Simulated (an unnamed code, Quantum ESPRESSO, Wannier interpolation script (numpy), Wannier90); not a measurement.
# FeNi: anisotropy of the anomalous Hall effect, part 2 of 2

The moments of FeNi are set along different axes. Does the Hall vector follow them, and does its size change?

unnamed code; PBE, plane waves, spinors with spin–orbit coupling; Wannier interpolation.

So far. Step 5 (SCF on spinors, the unnamed code): The run ends ferromagnetic, in the typed pattern. Step 6 (Overlaps and projections): The run wrote the overlaps, projections and energies for the next step.

**7. Sums over the zone**

Level of this step: Wannier interpolation of PBE plane-wave DFT on spinors with spin-orbit coupling, norm-conserving fully relativistic potentials; rigid bands, intrinsic parts; majority spin along the axis (Wannier interpolation script (numpy)).

The script again builds its own model from the overlaps and sums it.

The input, berry.in:

```
seed = w
model = projections
fermi_energy = 18.00474
temperature = 200
threads = 2
electrons = 18
moments = 2.656 0.000 0.000  0.724 -0.000 0.000
meshes = 15 15 12  30 30 24  50 50 40
reduce_mesh = true
outer_window = 9.1 64.26
frozen_window = 9.1 21.00
subspace_iterations = 15
spread_steps = 150
start = atomic
broadening = 0.05
plane = -0.5 -0.0 -0.5  1 0 0  0 0 1
plane_points = 61
node_window = 0.2
node_mesh = 14
tight_binding_limit = true
bands_file = bands.tsv
path = 0 0 0  0 0.5 0  0.5 0.5 0  0 0 0  0 0 0.5  0 0.5 0.5
check_window = 1.5
```

Run with:

```sh
> python berry.py berry.in
```

What it wrote:

```text
Wannier interpolation of Berry-phase quantities

 bands 88, functions 36, k-points 100 (5 5 4), neighbours 6
 states in the outer window: 58 to 70; frozen: 20 to 24
 subspace: Omega_I = 20.0470 A^2 after 15 iterations; least singular value of the projections 7.46e-02; spread descent 30 steps; share on the trial orbitals 0.9902
 total spread 32.6254 A^2
   n      centre (A)                     spread (A^2)
   1    0.0000    0.0000    0.0000     1.3861
   2    0.0000    0.0000    0.0000     1.3861
   3    0.0000    0.0000    0.0000     1.5809
   4    0.0000    0.0000    0.0000     1.5809
   5    0.0000    0.0000    0.0000     1.5710
   6    0.0000    0.0000    0.0000     1.5710
[...]
sums are averaged over 8 operations of the point group (4 with time reversal)
 Fermi level of the model for 18 electrons at 200 K: 18.0721 eV (+67 meV from the typed one)

 bands on the path within 1.5 eV of the Fermi level: miss against the run's own, r.m.s. 14.4 meV, largest 99 meV (1453 levels)
 model ready after 24 s

 anomalous Hall conductivity at the Fermi level (S/cm)
   mesh            T = 0: yz          zx          xy    |  T: yz          zx          xy       seconds   points summed
   15   15   12       -204.4         0.0         0.0  |      -125.9         0.0         0.0       7.6      2700
   30   30   24       -257.8         0.0         0.0  |      -322.7         0.0         0.0      16.9      6400
   50   50   40       -514.7         0.0         0.0  |      -385.5         0.0         0.0      56.8     21600
 mesh 15 15 12: spin Hall z:xy x:yz y:zx     455.5     -24.5     126.1; orbital    1519.6    2424.9    1826.4; Nernst   0.655   0.000   0.000
 mesh 30 30 24: spin Hall z:xy x:yz y:zx      72.7      67.3     212.7; orbital    1469.1    2181.9    1805.1; Nernst  -4.962   0.000   0.000
 mesh 50 50 40: spin Hall z:xy x:yz y:zx      43.9      68.5     150.6; orbital    1470.3    2216.7    1822.6; Nernst  -0.108   0.000   0.000
 without the off-diagonal position elements, mesh 30 30 24, at T:      -318.2         0.0         0.0
 largest part removed by the averaging on the shifted mesh 15 15 12 (noise of model and mesh): ahc 5, shc 269, ohc 19

 at the Fermi level, T = 200 K: states below 18.007, density of states 1.344 /eV a cell
 anomalous Nernst conductivity yz zx xy (A/(m K)):    -0.108     0.000     0.000
 plasma energies xx yy zz (eV):    6.564    6.577    6.181
 spin moment of the model (muB):    3.373    0.000    0.000
 orbital moment about the atoms (muB):   0.1005   0.0000   0.0000
 spin Hall conductivity ((hbar/e) S/cm); rows current, columns field
   x         0.0        0.0        0.0
             0.0        0.0       68.5
             0.0      -62.8        0.0
   y         0.0        0.0     -280.6
             0.0        0.0        0.0
           150.6        0.0        0.0
   z         0.0       43.9        0.0
           -62.0        0.0        0.0
             0.0        0.0        0.0
 orbital (atom-centred) Hall conductivity ((hbar/e) S/cm); rows current, columns field
   x         0.0        0.0        0.0
             0.0        0.0     2216.7
             0.0    -1809.2        0.0
   y         0.0        0.0    -2109.6
             0.0        0.0        0.0
          1822.6        0.0        0.0
   z         0.0     1470.3        0.0
         -1478.4        0.0        0.0
             0.0        0.0        0.0
[...]
curvature map on 61 x 61 points: largest |Omega| x y z (A^2)        3.6        0.0        1.4

 touching points of neighbouring bands within 0.2 eV: 9 found (12 s; the search isn't exhaustive)
    k (fractional)              lower band  E-EF (eV)  Chern number
   0.5000   0.1502   0.0089       17       0.067 line or unresolved
   0.5000  -0.1351  -0.0450       17      -0.055 line or unresolved
  -0.3798   0.2994   0.1937       17       0.133 line or unresolved
   0.3798  -0.2994   0.1937       17       0.133 line or unresolved
   0.3798   0.2994  -0.1937       17       0.133 line or unresolved
  -0.4470   0.1644   0.0000       17       0.121       -1
  -0.3798  -0.2994   0.1937       17       0.133 line or unresolved
   0.3798  -0.2994  -0.1937       17       0.133 line or unresolved
   0.3798   0.2994   0.1937       17       0.133 line or unresolved

 done after 138 s
```

The job ended after 2.3 min (2 threads of Arm Neoverse N1, shared host; peak memory 0.43 GiB).

Counting electrons on the dense mesh moves the Fermi energy by +67 meV from the typed one; the mesh and smearing of the self-consistent run and the miss of the model all enter. All sums of the script use the moved value.

The model follows the run's bands within 1.5 eV of the Fermi energy to 14 meV r.m.s. and 99 meV at worst, inside the 50 and 400 meV that were set as limits.

On the meshes from coarse to fine the Hall conductivity along the spin axis at 200 K reads -126, -323 and -385 S/cm. The last step changes it by about 16 %, so the sum is not converged.

On the meshes from coarse to fine the spin Hall component x:yz at 200 K reads -24, 67 and 68 (hbar/e) S/cm. The last step changes it by about 2 %.

T = 200 K, mesh [50, 50, 40]. Table of anomalous Hall conductivity, yz by shift of the Fermi energy, zero at the neutral filling:

| shift of the Fermi energy (eV) | anomalous Hall conductivity, yz (S/cm) |
| --- | --- |
| -1.50 | 966 |
| -1.25 | -783 |
| -1.00 | -1389 |
| -0.75 | -20.7 |
| -0.50 | -113 |
| -0.25 | -317 |
| 0.00 | -385 |
| 0.25 | -215 |
| 0.50 | -756 |
| 0.75 | -594 |
| 1.00 | -198 |
| 1.25 | 285 |
| 1.50 | 142 |

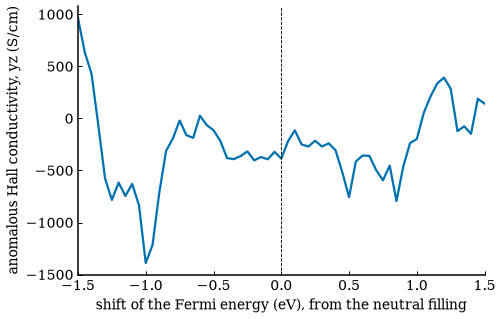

Anomalous Hall conductivity, yz against shift of the Fermi energy.

T = 200 K, mesh [50, 50, 40]. Spin Hall conductivity, x:yz against shift of the Fermi energy, zero at the neutral filling:

| shift of the Fermi energy (eV) | spin Hall conductivity, x:yz ((hbar/e) S/cm) |
| --- | --- |
| -1.4 | 145 |
| -1.2 | 557 |
| -1.0 | 961 |
| -0.8 | 1027 |
| -0.6 | 454 |
| -0.4 | 270 |
| -0.2 | 121 |
| 0.0 | 68.5 |
| 0.2 | 51.5 |
| 0.4 | 26.5 |
| 0.6 | 4.90 |
| 0.8 | -34.5 |
| 1.0 | -29.6 |
| 1.2 | 228 |
| 1.4 | 63.9 |

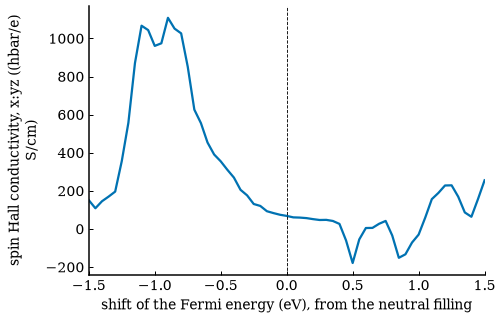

Spin Hall conductivity, x:yz, plotted against shift of the Fermi energy.

**8. Trends**

| run | Hall conductivity along the spin axis (S/cm) | miss along the path near the Fermi energy, r.m.s. (eV) | Hall vector (S/cm) |
| --- | --- | --- | --- |
| spin along (0.00, 0.00, 1.00) | -153 | 0.0143 | (0, 0, -153) |
| spin along (1.00, 0.00, 0.00) | -386 | 0.0144 | (-386, 0, 0) |

**9. Summary of results**

```yaml
hall_conductivity_along_the_spin_axis_spin_along_0p00_0p00_1p00: -153 S/cm
hall_conductivity_along_the_spin_axis_spin_along_1p00_0p00_0p00: -386 S/cm, in doubt
```

The part along the spin axis is -153 and -386 S/cm for the axes in turn, a spread of 60 % of the largest, against a last mesh step of up to 63 S/cm. In doubt for spin along (0.00, 0.00, 1.00): the spin Hall value (not converged in the mesh; on the coarsest mesh the averaging over the point group removed a part that isn't small against it). In doubt for spin along (1.00, 0.00, 0.00): the Hall value (not converged in the mesh) and the spin Hall value (the coarsest mesh lies far off, so two meshes alone agree; on the coarsest mesh the averaging over the point group removed a part that isn't small against it). Some of the Wannier steps also ran the program's own minimisation, which isn't used in the sums. The free energy is lowest for spin along (0.00, 0.00, 1.00), by 0.100 meV a cell; on these meshes that difference is a rough guide at best. Only the intrinsic part is computed; wherever there are carriers, scattering adds side-jump and skew parts of either sign. The typed magnetic state was kept; it was not shown to be the lowest, and a real sample may order otherwise.

[Logs and program files are shortened in this print: banners, set-up blocks, solver, clock and traceback lines can be left out without a mark of their own.]

[Logs are printed without paths, hosts, clocks, repeated set-up lines and the standing remarks that a program may print on its own settings, such as how far it seeks lower states.]

[Hosts, paths, dates, database ids (printed as entryN), source tags and the programs' standing remarks are cut or masked in the printed files.]

[Where a cell is said to come from a database of computed structures, the database is the Materials Project.]

[Lattice constants of own cells that a recipe calls measured were typed without a cited source.]

[This study's Quantum ESPRESSO runs used version 7.5.]
